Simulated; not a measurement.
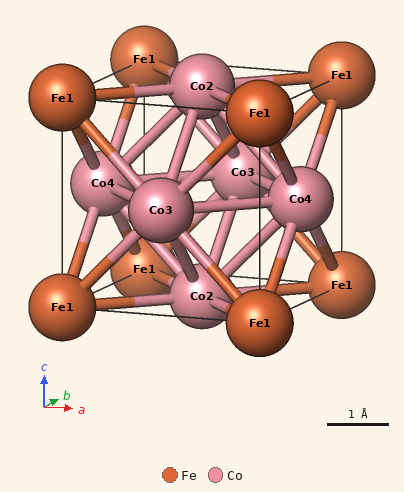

Fig. 1: The input geometry (ball-and-stick view of the cell of the calculation, seen slightly off an axis; atoms are numbered from 1 in the order of the input). An atom can appear more than once, as a periodic image.

**Run report: FeCo3, single-point calculation**

System: FeCo3 (Pm-3m, 4 atoms in the cell).
Method: DFT r2SCAN, scalar-relativistic, plane waves, PAW, spin-polarised.

The structure derives from a Materials Project entry. It belongs to a series of runs on one base structure; here: smearing coarse mesh: gaussian 0.1 eV. Figures and captions count atoms from 1; the log counts them from 0 in places.

Input
```yaml
crystal:
  lattice:
    - [3.53570262, 0.0, 0.0]
    - [0.0, 3.53570262, 0.0]
    - [0.0, 0.0, 3.53570262]
  atoms:
    - { symbol: Fe, position: [0.0, 0.0, 0.0], spin: 3.21 }
    - { symbol: Co, position: [0.5, 0.5, 0.0], spin: 2.09 }
    - { symbol: Co, position: [0.5, 0.0, 0.5], spin: 2.09 }
    - { symbol: Co, position: [0.0, 0.5, 0.5], spin: 2.09 }
basis:
  ecutwfc: 500
kpoints:
  mp_grid: { grid: [6, 6, 6] }
hamiltonian:
  xc: r2scan
scf:
  occupations: { method: gaussian, width: 0.1 }
output:
  forces: true
  stress: true
  eigenvalues: true
  populations: true
magnetization:
  spin_polarized: true
```

Run on 1 thread of AMD EPYC (Zen 5), 32 GiB of memory available, shared host.

Launched with:
```bash
dft run input.yaml --threads 1 --pin off --max-ram 2560MiB --backend cpu --events-out ev --progress --plain --runs-dir out
```

Log
```
Engine: dft, x86_64-unknown-linux-gnu
Pseudopotentials: kind: paw
Pseudopotential: Fe, paw, valence charge 16, recommended cutoff 500 eV (meta_gga), Fe.paw
Pseudopotential: Co, paw, valence charge 17, recommended cutoff 500 eV (meta_gga), Co.paw
Functional definition: r2SCAN
  parameter k0 = 0.174
  parameter k1 = 0.065
  parameter a1 = 4.9479
  exchange = r2scan_x(k0 = k0, k1 = k1, a1 = a1)
  correlation = r2scan_c
Crystal: 4 atoms, lattice volume = 44.201 Å³
Basis set: ecut = 500 eV, 1141 PW (Γ), exchange–correlation on 108×108×108 points (64 copies of the dense FFT grid, shifted against one another)
Bands: 46, of which v1, the nominal top of the filled ones, is band 34 counted from 1 (33 counted from 0)
Symmetry: 48 space group operations
Space group: Pm-3m (ITA 221), of the structure as read, at distance tolerance 3.5e-5 Å
Magnetic group: BNS 221.92 (UNI 1594), of the structure as read, at distance tolerance 3.5e-5 Å
k-points: 20 of 216
Non-local potential: Fe, projectors of the file, l = 0: 3, l = 1: 2, l = 2: 3, l = 3: 1
Non-local potential: Co, projectors of the file, l = 0: 3, l = 1: 2, l = 2: 3, l = 3: 1
PAW form: soft (Blöchl's): semilocal exchange-correlation on the pseudo side does not see the compensation charge
PAW frozen core: Fe, regenerated for the run's functional (the file was generated under x = pbe(κ = 0.804, μ = 0.2195149727645171), c = pbe(β = 0.06672455060314922))
PAW frozen core: Co, regenerated for the run's functional (the file was generated under x = pbe(κ = 0.804, μ = 0.2195149727645171), c = pbe(β = 0.06672455060314922))
PAW one-centre angular grid: Fe, 590 points (default); XC on 160 Gauss nodes
PAW one-centre angular grid: Co, 590 points (default); XC on 160 Gauss nodes
Initial density: superposition of atomic densities (chi_scale 0.1, normalization cell)
Starting moments: Σ|m| = 9.48 μB on 4 of 4 sites
Initial wavefunctions: pseudopotential atomic-orbital guess
Functional: x = r2scan, c = r2scan; τ floored in thin density (d = 2e-4 eV/Å³)
SCF iter   1: F=—  HF=-19878.656474 eV  |F-HF|=—  |Δ(HF+E_count)|=         —  Δρ=8.76e-2 (↑3.21e-2 ↓8.76e-2)  dr2=3.57e0  dr2_τ=3.05e-2  dr2_m=4.32e-1  M=8.527 μB ∫|m|=8.994 μB  β_m=1.00  ethr=3.10e-3  ⟨swp⟩=5.7  Hψ=6125  notcnv=0  defer=8
Mixer restart at iter 1: flushing history
preconditioner: auto → Kerker (q_TF=auto, 2.924 Å⁻¹)  [metal: Δε(μ)=0.008 eV  Ē_g=9.580 eV  σ=0.100 eV  W_gap=0.04  n_scr=18 (ndim 8)  ℏωp=33.0 eV  f_vac=0.000  D(μ)=4.02/eV (n_scr^D=56)]
spin=Collinear: Kerker preconditioning applied to the charge; magnetization (m = ρ↑ − ρ↓) channel mixes plain (no charge-response kernel on spin).
SCF iter   2: F=—  HF=-19878.228391 eV  |F-HF|=—  |Δ(HF+E_count)|=   4.28e-1  Δρ=2.79e-2 (↑9.45e-3 ↓2.79e-2)  dr2=3.35e-1  dr2_τ=2.71e-2  dr2_m=6.99e-2  M=8.420 μB ∫|m|=9.324 μB  β_m=1.00  ethr=3.10e-3  ⟨swp⟩=2.7  Hψ=3158  notcnv=0  defer=145  κ⁻¹=1.0e0(r=1)
SCF iter   3: F=—  HF=-19879.205667 eV  |F-HF|=—  |Δ(HF+E_count)|=   9.77e-1  Δρ=1.18e-2 (↑8.40e-3 ↓1.18e-2)  dr2=5.56e-2  dr2_τ=1.94e-3  dr2_m=2.58e-3  M=8.319 μB ∫|m|=9.415 μB  β_m=1.00  ethr=5.00e-4  ⟨swp⟩=2.1  Hψ=2545  notcnv=0  defer=147  κ⁻¹=3.9e-2(r=2)
SCF iter   4: F=—  HF=-19879.642998 eV  |F-HF|=—  |Δ(HF+E_count)|=         —  Δρ=2.54e-2 (↑9.14e-3 ↓2.54e-2)  dr2=2.19e-1  dr2_τ=1.62e-3  dr2_m=4.78e-2  M=8.502 μB ∫|m|=9.574 μB  β_m=1.00  ethr=8.29e-5  ⟨swp⟩=2.0  Hψ=2961  notcnv=0  defer=147
Mixer restart at iter 4: flushing history
SCF iter   5: F=—  HF=-19880.657518 eV  |F-HF|=—  |Δ(HF+E_count)|=    1.01e0  Δρ=4.77e-2 (↑2.80e-2 ↓4.77e-2)  dr2=1.30e0  dr2_τ=3.26e-3  dr2_m=7.28e-2  M=8.242 μB ∫|m|=9.316 μB  β_m=1.00  ethr=7.46e-5  ⟨swp⟩=2.1  Hψ=3576  notcnv=0  defer=147
SCF iter   6: F=—  HF=-19880.570213 eV  |F-HF|=—  |Δ(HF+E_count)|=   8.73e-2  Δρ=1.71e-2 (↑1.28e-2 ↓1.71e-2)  dr2=2.61e-1  dr2_τ=1.27e-2  dr2_m=2.13e-3  M=8.232 μB ∫|m|=9.273 μB  β_m=1.00  ethr=7.46e-5  ⟨swp⟩=2.5  Hψ=3908  notcnv=0  defer=148  κ⁻¹=1.0e0(r=1)
SCF iter   7: F=—  HF=-19880.628526 eV  |F-HF|=—  |Δ(HF+E_count)|=   5.83e-2  Δρ=5.63e-3 (↑5.14e-3 ↓5.63e-3)  dr2=4.41e-2  dr2_τ=3.01e-4  dr2_m=6.37e-5  M=8.220 μB ∫|m|=9.241 μB  β_m=1.00  ethr=7.46e-5  ⟨swp⟩=2.0  Hψ=3565  notcnv=0  defer=148  κ⁻¹=5.0e-2(r=2)
SCF iter   8: F=—  HF=-19880.634950 eV  |F-HF|=—  |Δ(HF+E_count)|=   6.42e-3  Δρ=3.29e-3 (↑3.09e-3 ↓3.29e-3)  dr2=1.46e-2  dr2_τ=2.37e-4  dr2_m=3.77e-5  M=8.207 μB ∫|m|=9.220 μB  β_m=1.00  ethr=6.58e-5  ⟨swp⟩=1.5  Hψ=2049  notcnv=0  defer=148  κ⁻¹=1.9e-3(r=3)
SCF iter   9: F=—  HF=-19880.626657 eV  |F-HF|=—  |Δ(HF+E_count)|=   8.29e-3  Δρ=2.65e-3 (↑1.90e-3 ↓2.65e-3)  dr2=2.48e-3  dr2_τ=8.97e-5  dr2_m=1.15e-4  M=8.187 μB ∫|m|=9.193 μB  β_m=1.00  ethr=2.18e-5  ⟨swp⟩=2.0  Hψ=2896  notcnv=0  defer=148  κ⁻¹=7.8e-4(r=4)
SCF iter  10: F=—  HF=-19880.629139 eV  |F-HF|=—  |Δ(HF+E_count)|=   2.48e-3  Δρ=2.44e-3 (↑1.70e-3 ↓2.44e-3)  dr2=3.51e-3  dr2_τ=2.74e-5  dr2_m=9.62e-5  M=8.187 μB ∫|m|=9.192 μB  β_m=1.00  ethr=3.70e-6  ⟨swp⟩=2.1  Hψ=2783  notcnv=0  defer=148  κ⁻¹=5.7e-5(r=5)
SCF iter  11: F=—  HF=-19880.632268 eV  |F-HF|=—  |Δ(HF+E_count)|=   3.13e-3  Δρ=6.23e-4 (↑3.80e-4 ↓6.23e-4)  dr2=3.70e-4  dr2_τ=2.55e-6  dr2_m=9.72e-6  M=8.203 μB ∫|m|=9.210 μB  β_m=1.00  ethr=3.70e-6  ⟨swp⟩=2.0  Hψ=3155  notcnv=0  defer=148  κ⁻¹=2.1e-5(r=6)
SCF iter  12: F=—  HF=-19880.631719 eV  |F-HF|=—  |Δ(HF+E_count)|=   5.49e-4  Δρ=7.67e-4 (↑4.55e-4 ↓7.67e-4)  dr2=3.73e-4  dr2_τ=1.66e-6  dr2_m=2.52e-5  M=8.206 μB ∫|m|=9.214 μB  β_m=1.00  ethr=5.52e-7  ⟨swp⟩=2.0  Hψ=3088  notcnv=0  defer=148  κ⁻¹=1.8e-5(r=7)
SCF iter  13: F=—  HF=-19880.632387 eV  |F-HF|=—  |Δ(HF+E_count)|=   6.68e-4  Δρ=2.34e-4 (↑1.36e-4 ↓2.34e-4)  dr2=4.24e-5  dr2_τ=4.00e-7  dr2_m=3.39e-6  M=8.199 μB ∫|m|=9.206 μB  β_m=1.00  ethr=5.52e-7  ⟨swp⟩=2.0  Hψ=3157  notcnv=0  defer=148  κ⁻¹=5.4e-6(r=8)
SCF iter  14: F=—  HF=-19880.632353 eV  |F-HF|=—  |Δ(HF+E_count)|=   3.32e-5  Δρ=1.43e-4 (↑1.34e-4 ↓1.43e-4)  dr2=1.78e-5  dr2_τ=8.83e-8  dr2_m=1.40e-7  M=8.198 μB ∫|m|=9.205 μB  β_m=1.00  ethr=6.33e-8  ⟨swp⟩=2.0  Hψ=2493  notcnv=0  defer=148  κ⁻¹=1.4e-5(r=8)
SCF iter  15: F=—  HF=-19880.632383 eV  |F-HF|=—  |Δ(HF+E_count)|=   2.92e-5  Δρ=1.10e-4 (↑4.66e-5 ↓1.10e-4)  dr2=9.38e-6  dr2_τ=4.32e-8  dr2_m=4.67e-7  M=8.199 μB ∫|m|=9.206 μB  β_m=1.00  ethr=2.66e-8  ⟨swp⟩=2.0  Hψ=3101  notcnv=0  defer=148  κ⁻¹=5.3e-6(r=8)
SCF iter  16: F=—  HF=-19880.632385 eV  |F-HF|=—  |Δ(HF+E_count)|=   2.43e-6  Δρ=6.63e-5 (↑2.01e-5 ↓6.63e-5)  dr2=2.95e-6  dr2_τ=1.51e-8  dr2_m=2.59e-7  M=8.200 μB ∫|m|=9.206 μB  β_m=1.00  ethr=1.40e-8  ⟨swp⟩=2.0  Hψ=2463  notcnv=0  defer=148  κ⁻¹=1.1e-6(r=8)
SCF iter  17: F=—  HF=-19880.632384 eV  |F-HF|=—  |Δ(HF+E_count)|=   6.77e-7  Δρ=3.56e-5 (↑1.46e-5 ↓3.56e-5)  dr2=8.70e-7  dr2_τ=2.94e-9  dr2_m=6.29e-8  M=8.200 μB ∫|m|=9.206 μB  β_m=1.00  ethr=4.41e-9  ⟨swp⟩=1.2  Hψ=1883  notcnv=0  defer=148  κ⁻¹=4.5e-6(r=8)
SCF iter  18: F=—  HF=-19880.632385 eV  |F-HF|=—  |Δ(HF+E_count)|=   9.84e-7  Δρ=1.65e-5 (↑7.43e-6 ↓1.65e-5)  dr2=1.34e-7  dr2_τ=1.86e-9  dr2_m=2.32e-8  M=8.200 μB ∫|m|=9.206 μB  β_m=1.00  ethr=1.30e-9  ⟨swp⟩=2.0  Hψ=3059  notcnv=0  defer=148  κ⁻¹=2.4e-6(r=8)
SCF iter  19: F=—  HF=-19880.632385 eV  |F-HF|=—  |Δ(HF+E_count)|=   1.80e-7  Δρ=5.39e-6 (↑3.88e-6 ↓5.39e-6)  dr2=7.23e-9  dr2_τ=2.80e-10  dr2_m=3.46e-9  M=8.199 μB ∫|m|=9.206 μB  β_m=1.00  ethr=2.00e-10  ⟨swp⟩=2.0  Hψ=3183  notcnv=0  defer=148  κ⁻¹=6.5e-7(r=8)
SCF iter  20: F=—  HF=-19880.632385 eV  |F-HF|=—  |Δ(HF+E_count)|=   2.17e-7  Δρ=6.40e-6 (↑2.24e-6 ↓6.40e-6)  dr2=2.47e-8  dr2_τ=1.44e-10  dr2_m=2.44e-9  M=8.200 μB ∫|m|=9.206 μB  β_m=1.00  ethr=1.08e-11  ⟨swp⟩=2.1  Hψ=3203  notcnv=0  defer=148  κ⁻¹=2.9e-6(r=8)
SCF iter  21: F=-19880.632385 eV  HF=-19880.632385 eV  |F-HF|=7.17e-10  |Δ(HF+E_count)|=   3.62e-8  Δρ=2.41e-6 (↑1.18e-6 ↓2.41e-6)  dr2=3.65e-9  dr2_τ=2.62e-11  dr2_m=2.28e-10  M=8.200 μB ∫|m|=9.206 μB  ethr=1.08e-11  ⟨swp⟩=7.3  Hψ=7517  notcnv=0
SCF 1 converged in 21 iterations: F = -19880.632385 eV  dr2 = 3.65e-9
  greatest PAW one-centre occupation: 1.005 electrons in one spin orbital (limit 2), on the Fe atom at site 0 (counted from 0), in its partial waves of l = 1
```

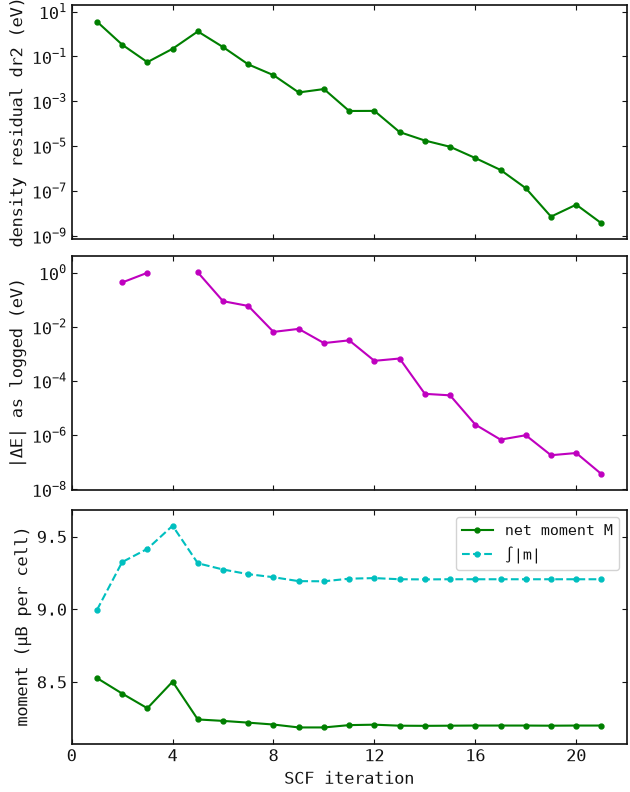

Fig. 2: Convergence of the self-consistent field: density residual dr2, size of the energy change and magnetic moment against the SCF iteration. The residual falls unevenly and jumps up by a factor of two or more 3 times on the way down. The net moment goes from 8.5 to 8.2 μB per cell.

```
this state was not tested for a lower state beside it, because the mixer in use, unlike msr1, does not test its closes by its own steps (another_mixer; see scf.mixing.algorithm and scf.lower_state_search)
SCF converged after 21 iterations
Magnetization: 8.1996 μB (37.5998 up, 29.4002 down)
Absolute magnetization: 9.2104 μB (∫|ρ↑−ρ↓|, with the PAW one-centre terms)
Spin contamination: 0.2672 ħ² per cell (⟨S²⟩ above its minimum at these occupations)
Per-site moments (μB) at R_I (Å): [(2.926925438944291, 1.0312992107801802), (1.903949908872999, 1.0312992107801802), (1.9039499088729994, 1.0312992107801802), (1.9039499088730005, 1.0312992107801802)]
Free energy (F): -19880.632385 eV
Harris-Foulkes:  -19880.632385 eV  (|F-HF|=7.17e-10)
Internal energy: -19880.622306 eV  (E = F + TS)
E sigma→0 (E₀):  -19880.627345 eV
Entropy (-TS):   -0.010080 eV (-2.520 meV/atom)
Fermi energy:    18.735165 eV
--- Per-component energies (eV) ---
  E_band       = -1048.529781
  E_kinetic    = 1710.273273
  E_local      = -10623.142053  (includes V_loc(G=0)·N_el)
  E_nonlocal   = 1593.233110
  E_hartree    = 4458.753142
  E_xc         = -585.837307
  E_vxc        = -857.474525  (∫ρ·V_xc dr)
  E_paw        = -5951.680581  (= ΣΔE_a)
  E_vpaw       = -1845.178367  (= ΣTr[D̂ρ^β])
  E_aug_tail   = 0.000377  (compensation charges beyond the density's cutoff)
  E_vtau       = 56.246893  (kinetic-family band-sum trace: ∫τ·v_τ [+ j·A + Jᵃ·Aᵃ] dr)
  E_ewald      = -10481.047173
  E_core_change = -1.175094  (= ΣΔE_core)
  E_smearing   = -0.010080  (= −TS)
  E_closure    = -0.000000  (closes the sum)
  Σ components = -19880.632385   (vs F -19880.632385, Δ=0.00e0)
--- Forces (eV/Å), atoms counted from 1 ---
  atom   1  Fe    -0.00000000     0.00000000    -0.00000000
  atom   2  Co     0.00000000    -0.00000000     0.00000000
  atom   3  Co    -0.00000000    -0.00000000     0.00000000
  atom   4  Co     0.00000000    -0.00000000     0.00000000
  max |Σ_I F_I| component: 1.29e-28 eV/Å
--- Stress (GPa, compression-positive) ---
        0.219284       0.000000       0.000000
        0.000000       0.219284       0.000000
        0.000000       0.000000       0.219284
  P = ⅓ Tr σ = 0.2193 GPa (2.193 kbar)
--- Band table (eV; the first three rows and the last of 40) ---
  k-point 0 ↑: bands = ["-81.6440", "-81.5957", "-81.5957", "-73.9813", "-43.5951", "-43.5951", "-43.5951", "-43.3333", "-43.3333", "-43.3333", "-43.3227", "-43.3227", "-43.3227", "-38.6633", "-38.6633", "-38.6633", "9.2221", "12.5652", "12.5652", "12.6545", "13.3820", "13.3820", "13.3820", "15.3437", "15.3437", "15.3437", "16.1175", "16.1175", "16.8852", "16.9284", "16.9284", "17.5140", "17.5140", "17.5140", "17.6877", "17.6877", "17.6877", "21.0408", "21.0408", "21.0408", "28.0523", "28.0523", "28.1051", "33.4890", "33.4890", "33.4890"]
  k-point 1 ↑: bands = ["-81.6411", "-81.5986", "-81.5957", "-73.9813", "-43.5900", "-43.5900", "-43.5862", "-43.3359", "-43.3359", "-43.3338", "-43.3324", "-43.3248", "-43.3248", "-38.6652", "-38.6637", "-38.6637", "9.5979", "12.6733", "12.7533", "12.8257", "13.5021", "13.5275", "13.5275", "15.1999", "15.4566", "15.4566", "15.9907", "16.1679", "16.7315", "16.7631", "16.8615", "16.8844", "16.8844", "17.4106", "17.4106", "17.5143", "17.6880", "19.3740", "22.0503", "22.0503", "28.1338", "28.1521", "30.2681", "31.9638", "31.9638", "32.4893"]
  k-point 2 ↑: bands = ["-81.6337", "-81.6059", "-81.5957", "-73.9813", "-43.5792", "-43.5792", "-43.5659", "-43.3541", "-43.3446", "-43.3446", "-43.3350", "-43.3263", "-43.3263", "-38.6691", "-38.6645", "-38.6645", "10.6558", "12.7415", "13.1990", "13.2752", "13.8372", "13.9641", "13.9641", "14.8173", "15.6626", "15.6626", "15.6978", "15.8562", "15.8562", "16.2890", "16.3439", "16.3551", "16.7142", "16.8974", "16.9098", "16.9098", "17.5149", "17.6884", "24.1031", "24.1031", "28.3531", "28.3979", "29.2436", "29.2436", "30.8775", "31.2110"]
  k-point 19 ↓: bands = ["-78.5161", "-78.5161", "-78.5161", "-69.5277", "-40.6113", "-40.4603", "-40.4603", "-40.4603", "-40.3095", "-40.3095", "-40.2523", "-40.2523", "-40.2523", "-34.2553", "-34.2553", "-34.2553", "14.0665", "14.0819", "14.0819", "14.0819", "17.5910", "17.7150", "17.7150", "17.7150", "17.8864", "17.8864", "17.8864", "17.9108", "17.9108", "18.1487", "18.1487", "18.1487", "20.3482", "20.3482", "20.3482", "20.7541", "20.7541", "20.7541", "20.8777", "20.8777", "26.2744", "26.2744", "26.2744", "26.4725", "39.9262", "39.9262"]
--- Löwdin populations: 4 sites ---
  site symbol       q [e]    m [muB]
     0     Fe     15.7286     2.9434
     1     Co     16.7565     1.8871
     2     Co     16.7565     1.8871
     3     Co     16.7565     1.8871
  spilling = 0.014953 (of n_electrons = 67.000000)
```

File populations.tsv
```
# site	symbol	l	j	q_up	q_dn
# orbitals = lowdin
# n_electrons = 67.000000
# spilling = 0.014953
0	Fe	0_3S	-	0.993098	0.993709
0	Fe	0_4S	-	0.475038	0.501729
0	Fe	1_3P	-	2.998706	2.998451
0	Fe	2_3D	-	4.869153	1.898698
1	Co	0_3S	-	0.993547	0.993746
1	Co	0_4S	-	0.472298	0.513056
1	Co	1_3P	-	2.998928	2.998520
1	Co	2_3D	-	4.857031	2.929391
2	Co	0_3S	-	0.993547	0.993746
2	Co	0_4S	-	0.472298	0.513056
2	Co	1_3P	-	2.998928	2.998520
2	Co	2_3D	-	4.857031	2.929391
3	Co	0_3S	-	0.993547	0.993746
3	Co	0_4S	-	0.472298	0.513056
3	Co	1_3P	-	2.998928	2.998520
3	Co	2_3D	-	4.857031	2.929391
```

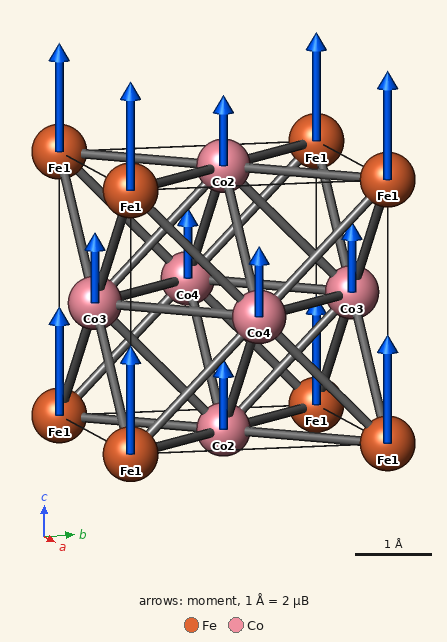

Fig. 3: Magnetic moments of the sites as blue arrows (ball-and-stick view of the cell of the calculation, seen slightly off an axis; atoms are numbered from 1 in the order of the input); small moments hardly show. The run is collinear, so the axis drawn is arbitrary. Site moments: Fe1 (2.93 μB); all 3 Co atoms (1.90 μB). They are counted near the atoms and needn't add up to the moment of the cell.

Results in brief

| quantity | value |
| --- | --- |
| outcome | converged |
| space group (tolerance 0.01 Å) | Pm-3m (221) |
| electrons treated | 67 |
| free energy | −19880.6324 eV |
| Fermi energy | 18.735 eV |
| gap on the k-point mesh | none (metallic) |
| net moment of the cell | 8.20 μB |
| integrated absolute moment | 9.21 μB |
| pressure | 0.22 GPa |
| largest force (length of the vector) | under 0.001 eV/Å |
| wall time | 8.7 s |
| peak memory | 0.57 GiB |

Notes

The electronic state found may not be the lowest one. Warnings of the run: the state was not tested for a lower one.
